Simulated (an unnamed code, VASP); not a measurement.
# NaCl: VASP beside the unnamed code

One calculation is typed for both programs; each brings its own data sets and cutoff. How far apart do they land?

Method: plane waves, with VASP 6.6.1 beside it; single point at r2SCAN and single point at PBE, in the unnamed code.

The database entry behind the starting cell differs from later determinations by our own check (an axis about 0.4 % short against later determinations), so it need not match the best structure at ambient conditions.

**1. Starting point**

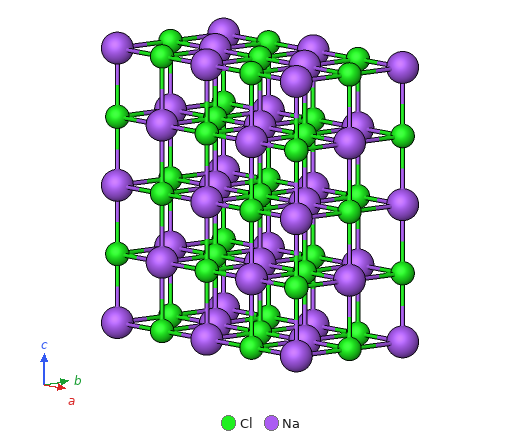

The cell as given, from a free direction (chlorine green, sodium purple). 2×1×2 cells are drawn. This picture shows the conventional cell, with its axes. Some periodic images of atoms are drawn too.

**2. VASP: single point, r2SCAN**

A single point gives forces, pressure and levels at one fixed geometry, so differences don't come from the geometry; what else differs is listed under the comparison.

Lines of VASP's logs that name or quote its potential files are left out.

File INCAR:

```
SYSTEM = NaCl
PREC = Accurate
ENCUT = 420
EDIFF = 1E-06
NELM = 100
ISMEAR = 0
SIGMA = 0.05
LREAL = .FALSE.
ALGO = Normal
METAGGA = R2SCAN
LASPH = .TRUE.
NBANDS = 14
LWAVE = .FALSE.
LCHARG = .FALSE.
KPAR = 8
```

File POSCAR:

```
NaCl
1.0
    0.0000000000      2.7526369655      2.7526369655
    2.7526369655      0.0000000000      2.7526369655
    2.7526369655      2.7526369655      0.0000000000
Cl Na
1 1
Direct
    0.5000000000      0.5000000000      0.5000000000
    0.0000000000      0.0000000000      0.0000000000
```

File KPOINTS:

```
Automatic mesh
0
Gamma
4 4 4
0 0 0
```

Potentials, in the order of the species: Cl_GW and Na_sv_GW (PBE family, release 64).

Command:

```console
mpirun -np 8 vasp_std
```

Numbers of over 12 decimals in the logs are rounded to 6 here.

What it wrote:

```text
[banner, memory and clock lines left out]
running    8 mpi-ranks, on    1 nodes
 distrk:  each k-point on    1 cores,    8 groups
 distr:  one band on    1 cores,    1 groups

 POSCAR found type information on POSCAR ClNa
 POSCAR found :  2 types and       2 ions
|                                                                             |
|           W    W    AA    RRRRR   N    N  II  N    N   GGGG   !!!           |
|           W    W   A  A   R    R  NN   N  II  NN   N  G    G  !!!           |
|           W    W  A    A  R    R  N N  N  II  N N  N  G       !!!           |
|           W WW W  AAAAAA  RRRRR   N  N N  II  N  N N  G  GGG   !            |
|           WW  WW  A    A  R   R   N   NN  II  N   NN  G    G                |
|           W    W  A    A  R    R  N    N  II  N    N   GGGG   !!!           |
|                                                                             |
|     For optimal performance we recommend to set                             |
|       NCORE = 2 up to number-of-cores-per-socket                            |
|     NCORE specifies how many cores store one orbital (NPAR=cpu/NCORE).      |
|     This setting can greatly improve the performance of VASP for DFT.       |
|     The default, NCORE=1 might be grossly inefficient on modern             |
|     multi-core architectures or massively parallel machines. Do your        |
|     Unfortunately you need to use the default for GW and RPA                |
|     calculations (for HF NCORE is supported but not extensively tested      |
|     yet).                                                                   |
|                                                                             |

|                                                                             |
|               ----> ADVICE to this user running VASP <----                  |
|                                                                             |
|     You enforced a specific xc type in the INCAR file but a different       |
|     [... a line on the potential file left out ...]
|     I HOPE YOU KNOW WHAT YOU ARE DOING!                                     |
|                                                                             |

 LDA part: xc-table for (None), standard interpolation
 POSCAR, INCAR and KPOINTS ok, starting setup
 FFT: planning ... GRIDC
 FFT: planning ... GRID_SOFT
 FFT: planning ... GRID
 WAVECAR not read
 entering main loop
       N       E                     dE             d eps       ncg     rms          rms(c)
DAV:   1     0.110545859250E+03    0.11055E+03   -0.73881E+03   224   0.971E+02
DAV:   2    -0.127488609269E+02   -0.12329E+03   -0.11736E+03   242   0.309E+02
DAV:   3    -0.184184489971E+02   -0.56696E+01   -0.56207E+01   284   0.650E+01
DAV:   4    -0.185861878855E+02   -0.16774E+00   -0.16766E+00   316   0.113E+01
DAV:   5    -0.185917779301E+02   -0.55900E-02   -0.55900E-02   316   0.189E+00    0.138E+00
DAV:   6    -0.159156865937E+02    0.26761E+01   -0.65164E-01   254   0.105E+01    0.108E+00
DAV:   7    -0.159097755045E+02    0.59111E-02   -0.93301E-02   278   0.356E+00    0.483E-01
DAV:   8    -0.159150547855E+02   -0.52793E-02   -0.32002E-03   296   0.670E-01    0.234E-01
DAV:   9    -0.159177513649E+02   -0.26966E-02   -0.18579E-03   248   0.453E-01    0.238E-02
DAV:  10    -0.159178000172E+02   -0.48652E-04   -0.25119E-04   290   0.247E-01    0.168E-02
DAV:  11    -0.159177416368E+02    0.58380E-04   -0.33856E-05   284   0.917E-02    0.387E-03
DAV:  12    -0.159177257929E+02    0.15844E-04   -0.12760E-06   214   0.196E-02    0.207E-04
DAV:  13    -0.159177266569E+02   -0.86396E-06   -0.17685E-07   166   0.494E-03
   1 F= -.15917727E+02 E0= -.15917727E+02  d E =-.176425E-21
```

Parts of OUTCAR (step 2):

```text
ion  position               nearest neighbor table
   1  0.500  0.500  0.500-
   2  0.000  0.000  0.000-

  LATTYP: Found a face centered cubic cell.
 ALAT       =     5.5052739310

 Subroutine GETGRP returns: Found 48 space group operations
 (whereof 48 operations were pure point group operations)

The static configuration has the point symmetry O_h .

 Found      8 irreducible k-points:

   k-points           NKPTS =      8   k-points in BZ     NKDIM =      8   number of bands    NBANDS=     14

   dimension x,y,z NGX =    28 NGY =   28 NGZ =   28
   dimension x,y,z NGXF=    56 NGYF=   56 NGZF=   56

   ENCUT  =  420.0 eV  30.87 Ry    5.56 a.u.   6.50  6.50  6.50*2*pi/ulx,y,z

   NELECT =      16.0000    total number of electrons

 k-points in reciprocal lattice and weights: Automatic mesh
   0.00000000  0.00000000  0.00000000       0.016
   0.25000000  0.00000000  0.00000000       0.125
   0.50000000  0.00000000  0.00000000       0.062
   0.25000000  0.25000000  0.00000000       0.094
   0.50000000  0.25000000  0.00000000       0.375
  -0.25000000  0.25000000  0.00000000       0.188
   0.50000000  0.50000000  0.00000000       0.047
  -0.25000000  0.50000000  0.25000000       0.094

 average (electrostatic) potential at core
       1 -86.9591       2 -59.7726

 E-fermi :  -0.6251

 k-point     1 :       0.0000    0.0000    0.0000
  band No.  band energies     occupation
    ...
      4     -22.3150      2.00000
      5     -14.3638      2.00000
      6      -0.9547      2.00000
      7      -0.9547      2.00000
      8      -0.9547      2.00000
      9       5.1087      0.00000
     10      10.8524      0.00000
     11      10.8524      0.00000
     12      10.8524      0.00000
     13      13.1491      0.00000
    ...

 k-point     2 :       0.2500    0.0000    0.0000
  band No.  band energies     occupation
    ...
      4     -22.3157      2.00000
      5     -14.1563      2.00000
      6      -2.1893      2.00000
      7      -1.1160      2.00000
      8      -1.1160      2.00000
      9       6.6459      0.00000
     10       9.8990      0.00000
     11      11.2548      0.00000
     12      11.2552      0.00000
     13      13.1968      0.00000
    ...

 k-point     3 :       0.5000    0.0000    0.0000
  band No.  band energies     occupation
    ...
      4     -22.3167      2.00000
      5     -13.9344      2.00000
      6      -3.1430      2.00000
      7      -1.2674      2.00000
      8      -1.2673      2.00000
      9       7.1258      0.00000
     10      10.8995      0.00000
     11      10.9001      0.00000
     12      11.1173      0.00000
     13      15.4052      0.00000
    ...

  Total        0.3282160      0.3282160      0.3282160      0.0000000      0.0000000      0.0000000
  in kB       12.6064691     12.6064691     12.6064691      0.0000000      0.0000000      0.0000000
  external PRESSURE =      12.6064691 kB  Pullay stress =       0.0000000 kB

  energy-cutoff  :      420.00
  volume of cell :       41.71
      direct lattice vectors                 reciprocal lattice vectors
     0.000000000  2.752636965  2.752636965    -0.181644004  0.181644004  0.181644004
     2.752636965  0.000000000  2.752636965     0.181644004 -0.181644004  0.181644004
     2.752636965  2.752636965  0.000000000     0.181644004  0.181644004 -0.181644004

 POSITION                                       TOTAL-FORCE (eV/Angst)
 -----------------------------------------------------------------------------------
      2.75264      2.75264      2.75264         0.000000     -0.000000      0.000000
      0.00000      0.00000      0.00000        -0.000000      0.000000     -0.000000
 -----------------------------------------------------------------------------------
    total drift:                                0.000000      0.000000      0.000000

  FREE ENERGIE OF THE ION-ELECTRON SYSTEM (eV)
  ---------------------------------------------------
  free  energy   TOTEN  =       -15.9177266569 eV

  energy  without entropy=      -15.9177266569  energy(sigma->0) =      -15.91772666

[... 3 further parts left out ...]
```

The run ends at a pressure of 1.26 GPa.

**3. The unnamed code: single point, r2SCAN**

The unnamed code runs on its default PAW (the set named soft_2) files.

The same cell, functional, mesh and smearing now go to the unnamed code, which takes its cutoff from its data sets.

File input.yaml:

```yaml
crystal:
  lattice:
    - [0.0, 2.7526369655, 2.7526369655]
    - [2.7526369655, 0.0, 2.7526369655]
    - [2.7526369655, 2.7526369655, 0.0]
  atoms:
    - { symbol: Cl, position: [0.5, 0.5, 0.5] }
    - { symbol: Na, position: [0.0, 0.0, 0.0] }
hamiltonian:
  xc: r2scan
  pseudopotentials: { kind: paw }
kpoints:
  mp_grid: { grid: [4, 4, 4] }
scf:
  occupations: { method: gaussian, width: 0.05 }
  n_extra_bands: 4
output:
  forces: true
  stress: true
  eigenvalues: true
```

Command:

```console
dft run input.yaml --threads 2 --pin off --max-ram 4608MiB --backend cpu --events-out ev --progress --plain --runs-dir out
```

What it wrote:

```text
scf.n_extra_bands = 4 over 8 filled bands (N_el = 16.0): the run solves 12 bands
Engine: dft, x86_64-unknown-linux-gnu
Pseudopotentials: kind: paw
Pseudopotential: Cl, paw, valence charge 7, recommended cutoff 500 eV (meta_gga), Cl.paw
Pseudopotential: Na, paw, valence charge 9, recommended cutoff 500 eV (meta_gga), Na.paw
Functional definition: r2SCAN
  parameter k0 = 0.174
  parameter k1 = 0.065
  parameter a1 = 4.9479
  exchange = r2scan_x(k0 = k0, k1 = k1, a1 = a1)
  correlation = r2scan_c
Crystal: 2 atoms, lattice volume = 41.714 Å³
Basis set: ecut = 500 eV, 1067 PW (Γ), exchange–correlation on 120×120×120 points (64 copies of the dense FFT grid, shifted against one another)
Bands: 12, of which v1, the nominal top of the filled ones, is band 8 counted from 1 (7 counted from 0)
Symmetry: 48 space group operations
Space group: Fm-3m (ITA 225), of the structure as read, at distance tolerance 3.5e-5 Å
k-points: 8 of 64
Non-local potential: Cl, projectors of the file, l = 0: 2, l = 1: 2, l = 2: 2
Non-local potential: Na, projectors of the file, l = 0: 3, l = 1: 2, l = 2: 1
PAW form: soft (Blöchl's): semilocal exchange-correlation on the pseudo side does not see the compensation charge
PAW frozen core: Cl, regenerated for the run's functional (the file was generated under x = pbe(κ = 0.804, μ = 0.219515), c = pbe(β = 0.066725))
PAW frozen core: Na, regenerated for the run's functional (the file was generated under x = pbe(κ = 0.804, μ = 0.219515), c = pbe(β = 0.066725))
PAW one-centre angular grid: Cl, 302 points (default); XC on 160 Gauss nodes
PAW one-centre angular grid: Na, 302 points (default); XC on 339 of its mesh's 2595 points in the sphere
Initial density: superposition of atomic densities (neutral atoms: chi_scale 0, normalization atom), corrected by the library's trained network
Initial wavefunctions: pseudopotential atomic-orbital guess
Functional: x = r2scan, c = r2scan; τ floored in thin density (d = 2e-4 eV/Å³)
SCF iter   1: F=—  HF=-2576.302942 eV  |F-HF|=—  |Δ(HF+E_count)|=         —  Δρ=7.42e-3  dr2=1.00e-2  dr2_τ=2.38e-3  ethr=1.77e-3  ⟨swp⟩=5.6  Hψ=567  notcnv=0
preconditioner: auto → none  [insulator: Δε(μ)=6.190 eV  Ē_g=22.456 eV  σ=0.050 eV  W_gap=1.00  n_scr=14 (ndim 8)  ℏωp=21.5 eV  f_vac=0.017  D(μ)=0.00/eV (n_scr^D=0)  ε∞_Penn≈1.9]
SCF iter   2: F=—  HF=-2576.313425 eV  |F-HF|=—  |Δ(HF+E_count)|=   1.05e-2  Δρ=2.06e-3  dr2=9.48e-4  dr2_τ=2.20e-4  ethr=6.27e-5  ⟨swp⟩=2.0  Hψ=256  notcnv=0
SCF iter   3: F=—  HF=-2576.313474 eV  |F-HF|=—  |Δ(HF+E_count)|=   4.89e-5  Δρ=6.60e-4  dr2=1.04e-4  dr2_τ=2.27e-5  ethr=5.93e-6  ⟨swp⟩=2.1  Hψ=128  notcnv=0
SCF iter   4: F=—  HF=-2576.313484 eV  |F-HF|=—  |Δ(HF+E_count)|=   9.34e-6  Δρ=2.92e-4  dr2=1.30e-5  dr2_τ=1.51e-6  ethr=6.47e-7  ⟨swp⟩=2.0  Hψ=132  notcnv=0
SCF iter   5: F=—  HF=-2576.313500 eV  |F-HF|=—  |Δ(HF+E_count)|=   1.61e-5  Δρ=1.13e-5  dr2=3.56e-8  dr2_τ=6.22e-9  ethr=8.13e-8  ⟨swp⟩=2.8  Hψ=160  notcnv=0
SCF iter   6: F=-2576.313500 eV  HF=-2576.313500 eV  |F-HF|=9.86e-10  |Δ(HF+E_count)|=   1.01e-8  Δρ=2.76e-6  dr2=2.71e-9  dr2_τ=2.99e-10  ethr=2.22e-10  ⟨swp⟩=2.0  Hψ=319  notcnv=0
SCF 1 converged in 6 iterations: F = -2576.313500 eV  dr2 = 2.71e-9
  greatest PAW one-centre occupation: 1.000 electrons in one spin orbital (limit 2), on the Na atom at site 1 (counted from 0), in its partial waves of l = 0
SCF converged after 6 iterations
Free energy (F): -2576.313500 eV
Harris-Foulkes:  -2576.313500 eV  (|F-HF|=9.86e-10)
Internal energy: -2576.313500 eV  (E = F + TS)
E sigma→0 (E₀):  -2576.313500 eV
Fermi energy:    4.364551 eV
--- Per-component energies (eV) ---
  E_band       = -241.019316
  E_kinetic    = 283.482349
  E_local      = -1495.854725  (includes V_loc(G=0)·N_el)
  E_nonlocal   = 144.327116
  E_hartree    = 527.399413
  E_xc         = -142.078833
  E_vxc        = -191.580931  (∫ρ·V_xc dr)
  E_paw        = -934.362796  (= ΣΔE_a)
  E_vpaw       = -48.245593  (= ΣTr[D̂ρ^β])
  E_aug_tail   = 0.000022  (compensation charges beyond the density's cutoff)
  E_vtau       = 12.053937  (kinetic-family band-sum trace: ∫τ·v_τ [+ j·A + Jᵃ·Aᵃ] dr)
  E_ewald      = -959.063372
  E_core_change = -0.162674  (= ΣΔE_core)
  E_smearing   = -0.000000  (= −TS)
  E_closure    = -0.000000  (closes the sum)
  Σ components = -2576.313500   (vs F -2576.313500, Δ=0.00e0)
--- Forces (eV/Å), atoms counted from 1 ---
  atom   1  Cl     0.00000000    -0.00000000     0.00000000
  atom   2  Na    -0.00000000     0.00000000    -0.00000000
  max |Σ_I F_I| component: 3.24e-30 eV/Å
--- Stress (GPa, compression-positive) ---
        1.761762       0.000000       0.000000
        0.000000       1.761762       0.000000
       -0.000000       0.000000       1.761762
  P = ⅓ Tr σ = 1.7618 GPa (17.618 kbar)
--- Band table (eV; the first three rows and the last of 8) ---
  k-point 0: bands = [... 4 lower, -12.1349, 1.2575, 1.2575, 1.2575, 7.4712, 13.0348, 13.0348, 13.0348]
  k-point 1: bands = [... 4 lower, -11.9305, 0.0423, 1.0945, 1.0945, 8.9392, 12.1314, 13.4342, 13.4342]
  k-point 2: bands = [... 4 lower, -11.7120, -0.9026, 0.9419, 0.9419, 9.3091, 13.0752, 13.0752, 13.4966]
  k-point 7: bands = [... 4 lower, -11.6351, -0.0998, -0.0998, 0.4032, 11.2399, 11.8004, 11.8004, 13.8233]
```

It took 0.82 s on 2 threads of Intel Xeon at 2.60GHz (Ice Lake), shared host; peak memory 0.43 GiB.

The run ends at a pressure of 1.76 GPa.

**4. Comparison**

Known differences besides the PAW data sets themselves: VASP keeps PBE cores, the unnamed code makes them for the functional; the cutoff is 500 eV in the unnamed code and 420 eV in VASP. Total energies have different zeros and are not compared.

The two programs side by side:

| quantity | unnamed code | VASP | difference |
| --- | --- | --- | --- |
| gap on the k mesh (eV) | 6.214 | 6.063 | +0.150 |

**5. What moves the difference**

The difference is large enough to ask for its cause, so further runs change the set-up of one program at a time, as the table lists.

| run | difference in gap on the k mesh (eV) |
| --- | --- |
| as above | 0.15 |
| cores kept as stored, as VASP does | 0.15 |
| unnamed code's all-electron LAPW method | 0.15 |
| unnamed code's larger PAW set (cutoff 900 eV) | 0.15 |
| norm-conserving potentials (cutoff 1250 eV) | 0.15 |

Wall times of the further runs, in the table's order: the unnamed code 0.79 s, the unnamed code 2 s, the unnamed code 2 s and the unnamed code 2.1 s, on 2 threads of Intel Xeon at 2.60GHz (Ice Lake), shared host.

[end of part 1 of 2]

[Lines on the potential files, build, host, timing and source positions are cut from VASP's logs without a mark.]

[Logs are printed without paths, hosts, clocks, repeated set-up lines and the standing remarks that a program may print on its own settings, such as how far it seeks lower states.]

[Hosts, paths, dates, database ids (printed as entryN), source tags and the programs' standing remarks are cut or masked in the printed files.]
